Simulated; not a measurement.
# Charge state 0 of Cl_O in SiO2 (P3_221), part 2 of 3

Aim: the structure, spin and electronic states of Cl_O in SiO2 (P3_221) with charge 0. The model is a cell of 72 host atoms with 1 O taken out and 1 Cl put in.

Plane-wave PAW DFT, PBEsol, HSE06 and PBE0; relaxation and single points of a defect supercell.

So far: The starting structure; Relaxing the atoms, PBEsol.

## Step 2: Relaxing the atoms, PBEsol (continued)

Level of this step: plane-wave PAW DFT, PBEsol; relaxation of all atoms of a supercell; PAW set soft_1.

The steps of the relaxation:

| step | energy less that of the first step (eV) | largest force component (eV/Å) |
| --- | --- | --- |
| 1 | 0.0000 | 16.1298 |
| 2 | -7.6862 | 7.0508 |
| 3 | -10.8577 | 1.3659 |
| 4 | -11.4962 | 0.7380 |
| 5 | -11.7201 | 0.4990 |
| 6 | -11.7925 | 0.4128 |
| 7 | -11.9354 | 0.3336 |
| 8 | -12.0576 | 0.3535 |
| 9 | -12.1748 | 0.4130 |
| 10 | -12.3063 | 0.7080 |
| 11 | -12.3013 | 0.9771 |
| 12 | -12.3635 | 0.3473 |
| 13 | -12.3857 | 0.2169 |
| 14 | -12.3827 | 0.2787 |
| 15 | -12.4028 | 0.0547 |
| 16 | -12.4040 | 0.0387 |
| 17 | -12.4038 | 0.0582 |
| 18 | -12.4050 | 0.0176 |

Relaxation steps 11, 14, 17 were tried and not accepted.

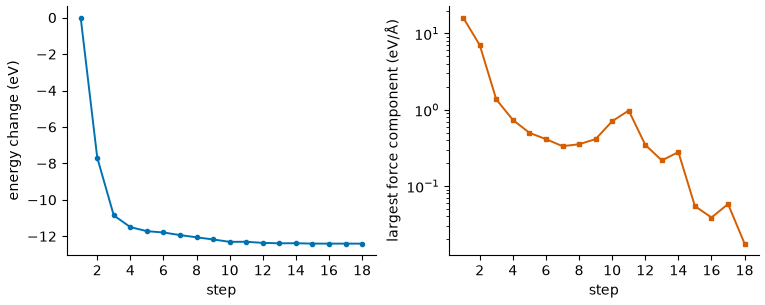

Energy and largest force along the relaxation.

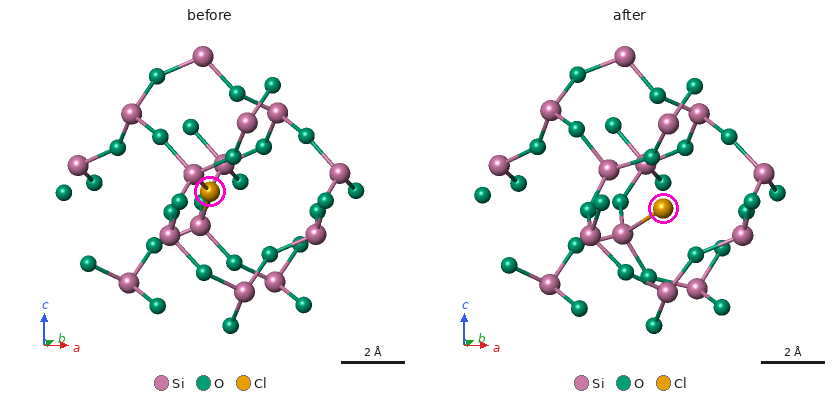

Before and after: the atoms that start within 5 Å of the centre. Cl5, which moves most, is ringed if it is among them. Bonds to atoms that aren't drawn are left out.

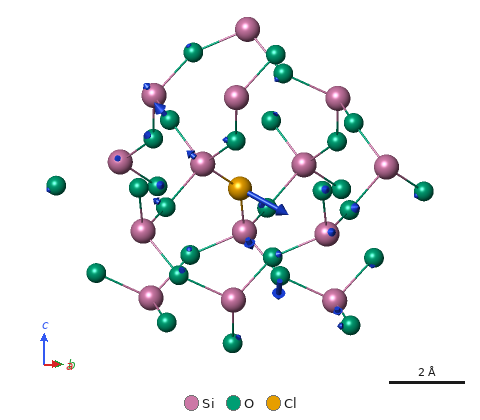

Displacements in the relaxation from the typed sites near the centre, exaggerated, the mean shift taken out; the longest in the cell stands for 1.12 Å. Bonds to atoms that aren't drawn are left out.

The atoms that moved most (Å, from the sites as typed, ahead of the random displacement, the mean shift of all atoms taken out):

| atom | dx | dy | dz | length |
| --- | --- | --- | --- | --- |
| Cl5 | 0.742 | 0.676 | -0.487 | 1.115 |
| O27 | -0.538 | 0.237 | -0.442 | 0.736 |
| O15 | 0.049 | -0.312 | 0.278 | 0.421 |
| O26 | 0.040 | 0.275 | -0.209 | 0.347 |
| Si21 | -0.139 | 0.198 | -0.242 | 0.343 |
| Si11 | -0.146 | -0.152 | 0.166 | 0.269 |
| O61 | 0.240 | 0.010 | 0.044 | 0.244 |
| Si55 | -0.111 | 0.117 | -0.170 | 0.234 |

The largest force component ends at 0.0176 eV/Å, within the tolerance of 0.02 eV/Å. The energy fell by 12.40 eV, counted from the randomly displaced start.

Neighbours of Cl5 at the end:

| atom | distance (Å) |
| --- | --- |
| Si21 | 2.047 |
| Si11 | 2.599 |
| O27 | 2.746 |
| O61 | 2.787 |
| O17 | 2.884 |
| O25 | 2.956 |
| O40 | 3.002 |
| O69 | 3.112 |
| O4 | 3.130 |

Among the bonds that opened: Si11–Cl5 1.62 to 2.60 Å.

## Step 3: Relaxation, HSE06

A change of functional changes the forces, most of all where a carrier localises, so the structure is relaxed again under HSE06.

The sampling is now the zone centre alone.

q0_M1.hrelax/input.yaml reads:

```yaml
crystal:
  checkpoint: "../q0_M1.relax.run"
  host: checkpoint
basis:
  ecutwfc: 420
  xc_grid: 2
hamiltonian:
  xc: hse06
  pseudopotentials: { kind: paw, paw: { folder: soft_1 } }
kpoints:
  mp_grid: { grid: [1, 1, 1] }
magnetization:
  spin_polarized: true
  initial_magnetization: 1
  spin_locking: { lock_magnetization: hard }
scf:
  occupations: { method: fixed }
  max_iter: 100
output:
  forces: true
  charged_corrections:
    epsilon: [2.49, 2.49, 2.52]
    static_epsilon: [4.63, 4.63, 4.85]
    defect_position: [0.293754, 0.427321, 0.440657]
relax:
  f_tol: 0.03
  max_steps: 40
  escape_saddle: false
checkpoint:
  read: "../q0_M1.relax.run"
  write: "../q0_M1.hrelax.run"
  compress: false
  write_wavefunctions: true
  write_every: 100000
```

Launch:

```sh
dft run input.yaml --threads 8 --pin off --max-ram 18841MiB --backend cpu --events-out ev --progress --plain --runs-dir out
```

Numbers of over 12 decimals in the logs are rounded to 6 here.

What it wrote:

```text
[...]
Warning: checkpoint.read: hamiltonian.xc differs: saved pbesol, current hse06; the SCF iterates under this deck's functional from the saved state
crystal.checkpoint: the structure is that of <dir>, a `relax` run, at its step 18: its result, under pbesol at a charge of 0 e; 72 atoms read, 0 with a starting moment; this deck's functional is hse06; crystal.structure_sha256 for this input is
exact exchange: scf.exx.singularity resolves to wigner_seitz, which cuts the screened interaction at the faces of the exchange supercell's Wigner-Seitz cell, so that each pair interacts once, at the shortest of its separations (the periodic images that this [...]
[...]
davidson cushion auto → on  (no smearing: the cushion is to keep the highest requested band from converging to the state above it; pin scf.eigensolver.cushion to override)
Crystal: 72 atoms, lattice volume = 923.038 Å³
Basis set: ecut = 420 eV, 18049 PW (Γ), exchange–correlation on 144×144×150 points (8 copies of the dense FFT grid, shifted against one another)
Bands: 265, of which v1, the nominal top of the filled ones, is band 193 counted from 1 (192 counted from 0)
Symmetry: 1 space group operations
[...]
k-points: 1
[...]
Starting moments: Σ|m| = 1 μB on 72 of 72 sites; this step starts from the density that it was given
[...]
iter 1 solved again at ethr=2.50e-4 eV; its pass at ethr=1.00e-1 eV (dr2=9.63e-1 eV) is discarded
[...]
SCF iter   2: F=—  HF=-43086.216970 eV  |F-HF|=—  |Δ(HF+E_count)|=   2.71e-1  Δρ=1.02e-3 (↑1.02e-3 ↓1.02e-3)  dr2=3.50e-2  dr2_m=3.59e-5  M=1.000 μB ∫|m|=1.045 μB  β_m=0.33  ethr=1.39e-5  ⟨swp⟩=4.5  Hψ=2822  notcnv=0
eigensolver tolerance schedule: the retry pair's looser diagonalisation over-reported the residual by 0.53 of it (diagonalisation noise at 0.58 of the residual, at the tolerance the schedule requests for it); [...]
SCF iter   3: F=—  HF=-43086.207886 eV  |F-HF|=—  |Δ(HF+E_count)|=   9.08e-3  Δρ=3.07e-4 (↑3.07e-4 ↓3.06e-4)  dr2=1.83e-3  dr2_m=1.62e-5  M=1.000 μB ∫|m|=1.045 μB  β_m=0.52  ethr=9.08e-6  ⟨swp⟩=3.0  Hψ=1173  notcnv=0
[...]
SCF iter   8: F=-43086.207868 eV  HF=-43086.207868 eV  |F-HF|=2.71e-8  |Δ(HF+E_count)|=   1.14e-7  Δρ=2.12e-6 (↑1.96e-6 ↓2.12e-6)  dr2=5.11e-8  dr2_m=1.01e-8  M=1.000 μB ∫|m|=1.047 μB  ethr=2.77e-10  ⟨swp⟩=4.0  Hψ=1420  notcnv=0
SCF 1 converged in 8 iterations: F = -43086.207868 eV  dr2 = 5.11e-8
[...]
Exchange kernel: α = 0.2500, screened, ω = 0.2079 Å⁻¹, Wigner–Seitz truncation, v(0) = 894.8054 eV·Å³, q-mesh 1×1×1, nearest image of the exchange supercell L = 9.90 Å, pair-density grid 45×45×54, without the augmentation charges, whose exchange is taken in [...]
Frozen-core exchange: fock
[...]
SCF iter   6: F=-43095.047339 eV  HF=-43095.047347 eV  |F-HF|=8.20e-6  |Δ(HF+E_count)|=   2.08e-4  Δρ=2.77e-5 (↑2.77e-5 ↓2.62e-5)  dr2=1.36e-5  dr2_m=2.66e-7  M=1.000 μB ∫|m|=1.064 μB  ethr=1.62e-7  ⟨swp⟩=4.0  Hψ=1499  notcnv=0
SCF 2 stopped early in 6 iterations: F = -43095.047339 eV  dr2 = 1.36e-5
  Residual-converged pass: ⟨swp⟩=4.0  Hψ=1627  notcnv=0  max |occ|·‖R‖ = 5.1e-6 eV (tolerance 6.7e-6 eV)  dr2=1.37e-5  dr2_m=2.71e-7  dr2_onsite=1.15e-6  max |Δocc| = 0.0e0
hybrid outer 1: dexx = +1.387e-1 eV, tail = 1.64e-4 eV
SCF iter   1: F=—  HF=-43095.046253 eV  |F-HF|=—  |Δ(HF+E_count)|=         —  Δρ=1.29e-5 (↑1.29e-5 ↓1.28e-5)  dr2=1.42e-6  dr2_m=6.92e-8  M=1.000 μB ∫|m|=1.064 μB  β_m=0.30  ethr=2.13e-7  ⟨swp⟩=6.0  Hψ=1397  notcnv=0
[...]
SCF iter   4: F=-43095.046257 eV  HF=-43095.046257 eV  |F-HF|=3.20e-8  |Δ(HF+E_count)|=   1.19e-7  Δρ=1.70e-6 (↑1.70e-6 ↓1.61e-6)  dr2=5.11e-8  dr2_m=2.24e-9  M=1.000 μB ∫|m|=1.064 μB  ethr=4.02e-11  ⟨swp⟩=6.5  Hψ=1561  notcnv=0  defer=22
SCF 3 converged in 4 iterations: F = -43095.046257 eV  dr2 = 5.11e-8
[...]
hybrid outer 2: dexx = +2.063e-6 eV, tail = 1.41e-7 eV, Δε = 1.26e-3 eV (about 4.02e-5 eV left of the loop's levels), ΔF = 4.58e-3 eV/Å (tail 4.86e-4)
this state was not tested for a lower state beside it, because the functional holds exact exchange (a hybrid, or Hartree-Fock), whose exchange loop this test does not read (fock_operator); [...]
relax step   1: F+E_penalty+E_count = -43095.04625725 eV  Δ(F+E_penalty+E_count) = +0.000e0 eV  max|allowed force component| = 4.866e-1 eV/Å  Δτ_max = 0.0000 Å  (18 SCF iters, accepted)
[...]
relax step   2: F+E_penalty+E_count = -43095.11948135 eV  Δ(F+E_penalty+E_count) = -7.322e-2 eV  max|allowed force component| = 3.058e-1 eV/Å  Δτ_max = 0.0244 Å  (7 SCF iters, dr2 threshold 1.48e-5 eV, accepted)
relax step   3: F+E_penalty+E_count = -43095.19893700 eV  Δ(F+E_penalty+E_count) = -7.946e-2 eV  max|allowed force component| = 5.337e-1 eV/Å  Δτ_max = 0.0378 Å  (10 SCF iters, dr2 threshold 5.85e-6 eV, accepted)
relax step   4: F+E_penalty+E_count = -43095.21488585 eV  Δ(F+E_penalty+E_count) = -1.595e-2 eV  max|allowed force component| = 3.784e-1 eV/Å  Δτ_max = 0.1029 Å  (9 SCF iters, dr2 threshold 1.00e-4 eV, accepted)
relax step   5: F+E_penalty+E_count = -43095.22292873 eV  Δ(F+E_penalty+E_count) = -8.043e-3 eV  max|allowed force component| = 4.441e-1 eV/Å  Δτ_max = 0.0894 Å  (8 SCF iters, dr2 threshold 7.20e-5 eV, accepted)
relax step   6: F+E_penalty+E_count = -43095.23955930 eV  Δ(F+E_penalty+E_count) = -1.663e-2 eV  max|allowed force component| = 7.332e-2 eV/Å  Δτ_max = 0.0181 Å  (7 SCF iters, dr2 threshold 9.92e-5 eV, accepted)
relax step   7: F+E_penalty+E_count = -43095.23956090 eV  Δ(F+E_penalty+E_count) = -1.595e-6 eV  max|allowed force component| = 7.336e-2 eV/Å  Δτ_max = 0.0000 Å  (6 SCF iters, accepted)
relax step   8: F+E_penalty+E_count = -43095.22010363 eV  Δ(F+E_penalty+E_count) = +1.946e-2 eV  max|allowed force component| = 6.029e-1 eV/Å  Δτ_max = 0.1009 Å  (13 SCF iters, rejected (line search))
relax step   9: F+E_penalty+E_count = -43095.24423759 eV  Δ(F+E_penalty+E_count) = -4.677e-3 eV  max|allowed force component| = 9.662e-2 eV/Å  Δτ_max = 0.0481 Å  (13 SCF iters, accepted)
relax step  10: F+E_penalty+E_count = -43095.19788216 eV  Δ(F+E_penalty+E_count) = +4.636e-2 eV  max|allowed force component| = 2.565e-1 eV/Å  Δτ_max = 0.0869 Å  (10 SCF iters, dr2 threshold 9.33e-6 eV, rejected (line search))
relax step  11: F+E_penalty+E_count = -43095.24295860 eV  Δ(F+E_penalty+E_count) = +1.279e-3 eV  max|allowed force component| = 3.420e-1 eV/Å  Δτ_max = 0.0435 Å  (12 SCF iters, rejected (line search))
[...]
relax step  12: F+E_penalty+E_count = -43095.24726135 eV  Δ(F+E_penalty+E_count) = -3.024e-3 eV  max|allowed force component| = 2.237e-2 eV/Å  Δτ_max = 0.0217 Å  (10 SCF iters, accepted)
hybrid SCF converged: 2 outer / 10 inner (+0 warm-up), last move |dexx| = 1.16e-5 eV, tail = 1.60e-7 eV
Magnetization: 1.0000 μB (193.0000 up, 192.0000 down)
Absolute magnetization: 1.0631 μB (∫|ρ↑−ρ↓|, with the PAW one-centre terms)
[...]
Per-site moments (μB) at R_I (Å): [(4.604427550114874e-5, 0.662691), (2.0553589835625737e-5, 0.664523), (0.00276345, 0.662348), [... 69 left out ...]
Free energy (F): -43095.247261 eV
[...]
Internal energy: -43095.247261 eV  (E = F + TS)
E sigma→0 (E₀):  -43095.247261 eV
Fermi energy:    5.235910 (↑ 5.235910, ↓ 1.301951) eV
[...]
--- Forces (eV/Å), atoms counted from 1 ---
  atom   1  Si     0.00482424     0.00531202     0.00288583
  atom   2  Si    -0.00449549    -0.00498292     0.01035195
  [... 1 atom left out ...]
  atom   4  O      0.01292197    -0.00474952     0.01354789
  atom   5  Cl     0.00007641    -0.01321203     0.00232577
  [... 1 atom left out ...]
  atom   7  O     -0.01644575     0.01814117     0.00344343
  [... 3 atoms left out ...]
  atom  11  Si     0.01744071    -0.00132364    -0.00664154
  [... 3 atoms left out ...]
  atom  15  O      0.00366804    -0.00635233     0.00475870
  [... 1 atom left out ...]
  atom  17  O     -0.01770169     0.02236386    -0.01668437
  [... 3 atoms left out ...]
  atom  21  Si     0.00994871     0.00028586    -0.01489492
  [... 3 atoms left out ...]
  atom  25  O      0.01774109     0.00271245     0.01073701
  [... 1 atom left out ...]
  atom  27  O      0.01177078     0.00266466     0.01429594
  [... 8 atoms left out ...]
  atom  36  O      0.00996937    -0.00605358    -0.00226819
  [... 36 atoms left out ...]
  max |Σ_I F_I| component: 7.09e-4 eV/Å
--- Band table (eV) ---
[...]
guard bands above this table: 25 of the run's 265 bands. The solve was not asked for them (output.publish_guard_bands: true or output.eigenvalues: true publishes all)
--- Relaxed structure (12 steps of the walk, 9 accepted, 0 SCFs on fresh bases) ---
  F+E_penalty+E_count = -43095.24726135 eV   max|allowed force component| = 2.237e-2 eV/Å
  atoms:
    - { symbol: Si, position: [-0.002158, 0.232962, 0.167004] }
    - { symbol: Si, position: [0.268252, 0.271738, 0.002115] }
    [... 1 atom left out ...]
    - { symbol: O, position: [0.076388, 0.362569, 0.275843] }
    - { symbol: Cl, position: [0.408145, 0.501044, 0.387565] }
    [... 1 atom left out ...]
    - { symbol: O, position: [0.190427, 0.115921, 0.405993] }
    [... 3 atoms left out ...]
    - { symbol: Si, position: [0.241377, 0.244383, 0.515878] }
    [... 3 atoms left out ...]
    - { symbol: O, position: [0.120970, 0.172773, 0.632266] }
    [... 1 atom left out ...]
    - { symbol: O, position: [0.414673, 0.282370, 0.561805] }
    [... 3 atoms left out ...]
    - { symbol: Si, position: [0.231449, 0.521424, 0.310751] }
    [... 3 atoms left out ...]
    - { symbol: O, position: [0.191395, 0.623881, 0.401054] }
    [... 1 atom left out ...]
    - { symbol: O, position: [0.322868, 0.606642, 0.187510] }
    [... 8 atoms left out ...]
    - { symbol: O, position: [0.365880, 0.567629, 0.724215] }
    [... 36 atoms left out ...]
```

The job ended after 18 min (8 threads of Arm Neoverse V1, shared host; peak memory 2.7 GiB; 2.2 h of CPU time).

Step by step:

| step | energy less that of the first step (eV) | largest force component (eV/Å) |
| --- | --- | --- |
| 1 | 0.0000 | 0.4866 |
| 2 | -0.0732 | 0.3058 |
| 3 | -0.1527 | 0.5337 |
| 4 | -0.1686 | 0.3784 |
| 5 | -0.1767 | 0.4441 |
| 6 | -0.1933 | 0.0733 |
| 7 | -0.1933 | 0.0734 |
| 8 | -0.1738 | 0.6029 |
| 9 | -0.1980 | 0.0966 |
| 10 | -0.1516 | 0.2565 |
| 11 | -0.1967 | 0.3420 |
| 12 | -0.2010 | 0.0224 |

Relaxation steps 8, 10, 11 were tried and not accepted.

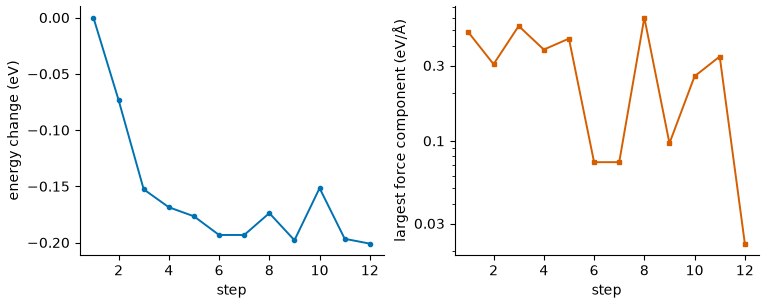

Energy and largest force along the relaxation.

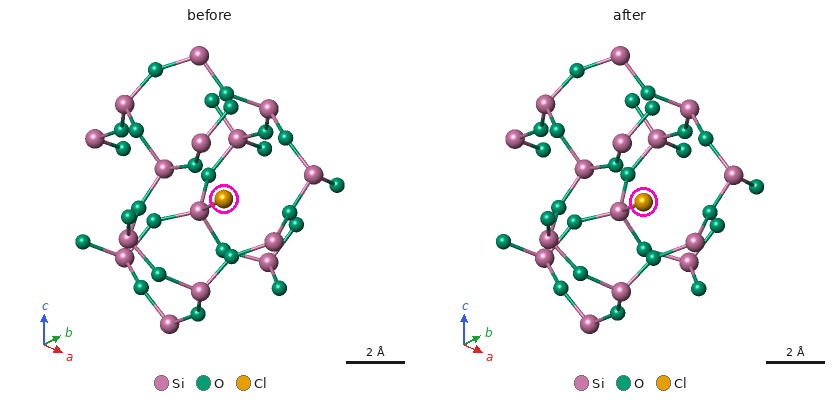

Before and after: the atoms that start within 5 Å of the centre. Cl5, which moves most, is ringed if it is among them.

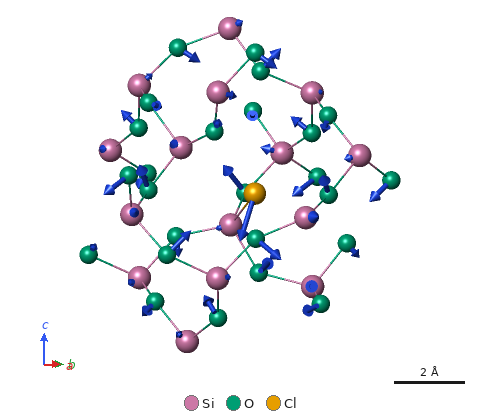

Displacements in the relaxation near the centre, exaggerated; the longest in the cell stands for 0.10 Å.

The atoms that moved most (Å):

| atom | dx | dy | dz | length |
| --- | --- | --- | --- | --- |
| Cl5 | 0.022 | -0.041 | -0.092 | 0.103 |
| O27 | -0.064 | 0.057 | 0.023 | 0.089 |
| O25 | 0.024 | -0.060 | 0.053 | 0.084 |
| O24 | -0.050 | 0.032 | -0.055 | 0.081 |
| O62 | -0.060 | -0.022 | 0.048 | 0.080 |
| O40 | 0.058 | 0.025 | -0.038 | 0.074 |
| O7 | 0.040 | -0.039 | 0.047 | 0.073 |
| O23 | 0.016 | -0.060 | -0.037 | 0.072 |

The largest force component ends at 0.0224 eV/Å, within the tolerance of 0.03 eV/Å. The energy fell by 0.20 eV.

Neighbours of Cl5 at the end:

| atom | distance (Å) |
| --- | --- |
| Si21 | 2.037 |
| Si11 | 2.633 |
| O27 | 2.725 |
| O61 | 2.811 |
| O17 | 2.902 |
| O25 | 2.951 |
| O40 | 2.984 |
| O4 | 3.104 |

(Continued in part 3 of 3.)

[Logs are printed without paths, hosts, clocks, repeated set-up lines and the standing remarks that a program may print on its own settings, such as how far it seeks lower states.]

[Hosts, paths, dates, database ids (printed as entryN), source tags and the programs' standing remarks are cut or masked in the printed files.]

[A defect's name tells the site on which it was built; relaxed atoms can leave that site.]

[For some hosts the program warned that the k-mesh of the response run may be too coarse for force constants and the static dielectric constant; such warnings are not shown here.]
